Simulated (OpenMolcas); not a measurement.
## Multiconfigurational calculation, with input and output: Ti³⁺

System: Ti³⁺, among 4 point charges of −1.5 e at 1.81 Å, tetrahedron (Td), whose field is part of the energies.
Method: state-averaged CASSCF, active space 1 electron in the shell 3d, basis ANO-RCC-VDZP, DKH2 scalar Hamiltonian, spin-orbit coupling by RASSI with atomic mean-field integrals (OpenMolcas).

**Input file**
```
&GATEWAY
Coord
1

Ti 0.0 0.0 0.0
Basis=ANO-RCC-VDZP
Group=NoSym
NoMove
AngMom=0.0 0.0 0.0
AMFI
XField
4 Angstrom 0
1.045004 1.045004 1.045004 -1.500000
1.045004 -1.045004 -1.045004 -1.500000
-1.045004 1.045004 -1.045004 -1.500000
-1.045004 -1.045004 1.045004 -1.500000
&SEWARD
&RASSCF
FileOrb=start.orb
Symmetry=1
Spin=2
nActEl=1 0 0
Inactive=9
Ras2=5
CIRoot=5 5 1
SDav=5
CIMx=300
Iter=120 100
PrWF=0.3
OrbListing=Nothing
MaxOrb=0
>>> COPY $Project.JobIph JOB001
&RASSI
NrOfJobIphs=1 5
1 2 3 4 5
IphNames
JOB001
EJob
SpinOrbit
DIPRint=1.0
SOCoupling=1000.0
Subsets=2
Property=9
'ANGMOM' 1 'ANGMOM' 2 'ANGMOM' 3 'MLTPL  1' 1 'MLTPL  1' 2 'MLTPL  1' 3
'AMFI' 1 'AMFI' 2 'AMFI' 3
SOProperty=3
'ANGMOM' 1 'ANGMOM' 2 'ANGMOM' 3
```

The file start.orb holds starting orbitals from an earlier step. A driver script formed the levels outside the program, from RASSI's spin-orbit matrix and the active-space energies, averaged over the components of each term or state.

Hardware: 1 thread of Arm Neoverse V1, 24 GiB of memory available, shared host.

Command:
```bash
OMP_NUM_THREADS=1 MOLCAS_MEM=1689 MOLCAS_PROJECT=a pymolcas a.inp > a.log  # once for each step of the input, in one work folder
```

**The program's output (extracts)**
```
--- SEWARD ---
Basis set label: TI.ANO-RCC...5S4P2D1F.

      Electronic valence basis set:
      ------------------
      Associated Effective Charge  22.000000 au
      Associated Actual Charge     22.000000 au
      Nuclear Model: Point charge

      Shell  nPrim  nBasis  Cartesian Spherical Contaminant
         s      21       5        X
         p      15       4        X
         d      10       2                 X
         f       6       1                 X
                  Relativistic Douglas-Kroll-Hess integrals:
                    - DKH order of Hamiltonian: 2
                    - DKH order of Properties : 0
                  Atomic mean-field integrals
--- RASSCF ---
Wave function specifications:
      -----------------------------

      Number of closed shell electrons          18
      Number of electrons in active shells       1
      Max number of holes in RAS1 space          0
      Max nr of electrons in RAS3 space          0
      Number of inactive orbitals                9
      Number of active orbitals                  5
      Number of secondary orbitals              20
      Spin quantum number                      0.5
      State symmetry                             1
Orbital specifications:
      -----------------------

      Symmetry species                           1
                                                 a
      Frozen orbitals                            0
      Inactive orbitals                          9
      Active orbitals                            5
      RAS1 orbitals                              0
      RAS2 orbitals                              5
      RAS3 orbitals                              0
      Secondary orbitals                        20
      Deleted orbitals                           0
      Number of basis functions                 34
      Number of CSFs                             5
      Number of root(s) required                 5
      Iter CI   SX   CI       RASSCF       Energy    max ROT     max BLB   max BLB  Level Ln srch  Step   QN
          iter iter root      energy       change     param      element    value   shift minimum  type update
 Nr of preliminary CI iterations:   1
        1   1    7    0  -856.27105720    0.00E+00  -1.73E-01*   8  21 1 -2.35E-01*  0.41   0.00    SX    NO
        2   1    7    0  -856.34735430   -7.63E-02* -2.39E-02    9  22 1  4.39E-02*  0.51   0.00    SX    NO
        3   1    6    0  -856.34955942   -2.21E-03* -8.24E-03    9  22 1  6.48E-03*  0.51   0.00    SX    NO
        4   1    6    0  -856.34974439   -1.85E-04* -2.62E-03    9  10 1  2.76E-03*  0.51   0.00    SX    NO
        5   1    6    0  -856.34976478   -2.04E-05* -1.45E-03    9  10 1  1.32E-03*  0.51   1.56    LS   YES
        6   1    5    0  -856.34976777   -2.99E-06*  2.55E-04    7  11 1  5.30E-04*  0.51   1.01    QN   YES
        7   1    5    0  -856.34976820   -4.32E-07*  1.78E-04    7  11 1  2.25E-04*  0.51   1.70    LS   YES
        8   1    4    0  -856.34976829   -8.80E-08*  6.55E-05    5  22 1 -4.65E-05   0.51   1.00    QN   YES
        9   1    4    0  -856.34976830   -4.61E-09  -1.91E-05    7  17 1  1.16E-05   0.51   1.25    QN   YES
      Convergence after  9 iterations
       10   1    4    0  -856.34976830   -3.26E-10  -1.91E-05    7  17 1  1.65E-06   0.51   1.25    QN   YES
      Natural orbitals and occupation numbers for root  1
      sym 1:   0.000000   0.000000   1.000000   0.000000   0.000000
      Natural orbitals and occupation numbers for root  2
      sym 1:   0.000000   0.000000   0.000000   0.000000   1.000000
      Natural orbitals and occupation numbers for root  3
      sym 1:   0.000000   0.000000   0.000000   1.000000   0.000000
::    RASSCF root number  1 Total energy:   -856.35850091
::    RASSCF root number  2 Total energy:   -856.35850091
::    RASSCF root number  3 Total energy:   -856.34394655
::    RASSCF root number  4 Total energy:   -856.34394655
::    RASSCF root number  5 Total energy:   -856.34394655
--- RASSI ---
SPIN-FREE ENERGIES:
  (Shifted by EMIN (a.u.) =       -856.3585009093)

 SF State       Relative EMIN(au)   Rel lowest level(eV)    D:o, cm**(-1)      L_eff

     1             0.0000000000        0.0000000000              0.0000         2.0
     2             0.0000000000        0.0000000000              0.0000         2.0
     3             0.0145543544        0.3960441581           3194.3116         2.0
     4             0.0145543544        0.3960441581           3194.3116         2.0
     5             0.0145543544        0.3960441581           3194.3116         2.0
     Dipole printing threshold changed to   1.00000000E+00

++ Dipole transition strengths (spin-free states):
   -----------------------------------------------
     for osc. strength at least  1.00000000E+00

  ( Max oscillator strength is only    6.3329203272921558E-006 )
--
Eigenvalues of complex Hamiltonian:
   -----------------------------------
  (Shifted by EMIN (a.u.) =       -856.3585009093)

 SO State       Relative EMIN(au)   Rel lowest level(eV)    D:o, cm**(-1)     J-value

     1            -0.0000470593        0.0000000000              0.0000         1.8
     2            -0.0000470593        0.0000000000              0.0000         1.2
     3            -0.0000470593        0.0000000000              0.0000         1.8
     4            -0.0000470593        0.0000000000              0.0000         1.7
     5             0.0142814441        0.3898984430           3144.7430         1.1
     6             0.0142814441        0.3898984430           3144.7430         1.1
     7             0.0142814441        0.3898984430           3144.7430         1.9
     8             0.0142814441        0.3898984430           3144.7430         1.9
     9             0.0151942935        0.4147383390           3345.0903         1.9
    10             0.0151942935        0.4147383390           3345.0903         1.9
Weights of the five most important spin-orbit-free states for each spin-orbit state.

 SO State  Total energy (au)           Spin-free states, spin, and weights
 -------------------------------------------------------------------------------------------------------
    1        -0.000047       2 0.5  0.6646    1 0.5  0.3321    3 0.5  0.0022    4 0.5  0.0006    5 0.5  0.0005
    2        -0.000047       2 0.5  0.7424    1 0.5  0.2543    5 0.5  0.0022    4 0.5  0.0007    3 0.5  0.0004
    3        -0.000047       1 0.5  0.6439    2 0.5  0.3528    4 0.5  0.0016    3 0.5  0.0013    5 0.5  0.0004
    4        -0.000047       1 0.5  0.7631    2 0.5  0.2336    4 0.5  0.0015    5 0.5  0.0013    3 0.5  0.0005
    5         0.014281       5 0.5  0.6628    4 0.5  0.1687    3 0.5  0.1652    2 0.5  0.0027    1 0.5  0.0006
    6         0.014281       5 0.5  0.6628    4 0.5  0.1684    3 0.5  0.1656    2 0.5  0.0027    1 0.5  0.0006
    7         0.014281       3 0.5  0.4989    4 0.5  0.4961    1 0.5  0.0027    5 0.5  0.0017    2 0.5  0.0006
    8         0.014281       3 0.5  0.4993    4 0.5  0.4957    1 0.5  0.0027    5 0.5  0.0017    2 0.5  0.0006
    9         0.015194       4 0.5  0.3333    5 0.5  0.3333    3 0.5  0.3333    1 0.5  0.0000    2 0.5  0.0000
   10         0.015194       4 0.5  0.3333    5 0.5  0.3333    3 0.5  0.3333    1 0.5  0.0000    2 0.5  0.0000
 -------------------------------------------------------------------------------------------------------
```

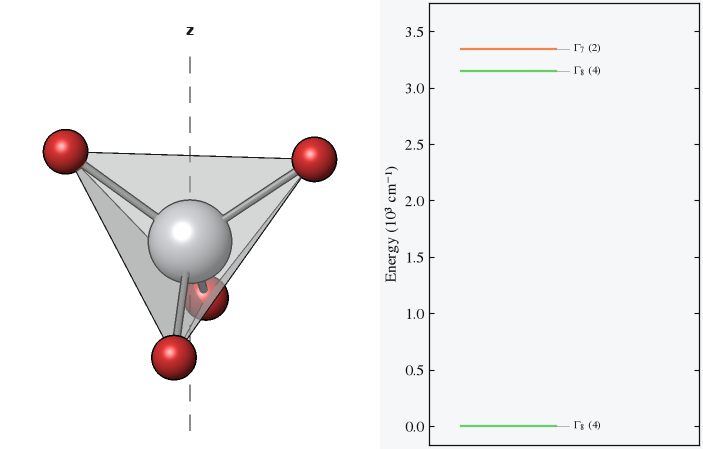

Ti³⁺ (3d) among 4 point charges of −1.5 e at 1.81 Å, arranged as: tetrahedron (Td), with its levels. Labels give the representation in O, Td, D4 or D3 as the site allows (double group for half-integer spin) where it could be assigned and, in brackets, the degeneracy; spin-free states, where drawn, share the zero of the spin-orbit levels. The ground level is Γ₈, 4-fold degenerate, 100 % from states of spin multiplicity 2. The next level lies at 3,140 cm⁻¹ (Γ₈).

**Results in brief**

```tsv
quantity	value
outcome	converged
energy of the lowest spin-free term	−856.35850 hartree
energy of the lowest spin-orbit level	−856.35855 hartree
largest spread among components of a term	0.0 cm⁻¹
wall time	1.6 s
```

**Remarks**

Caveats: point charges lack covalency, field too small at true ligand charges.
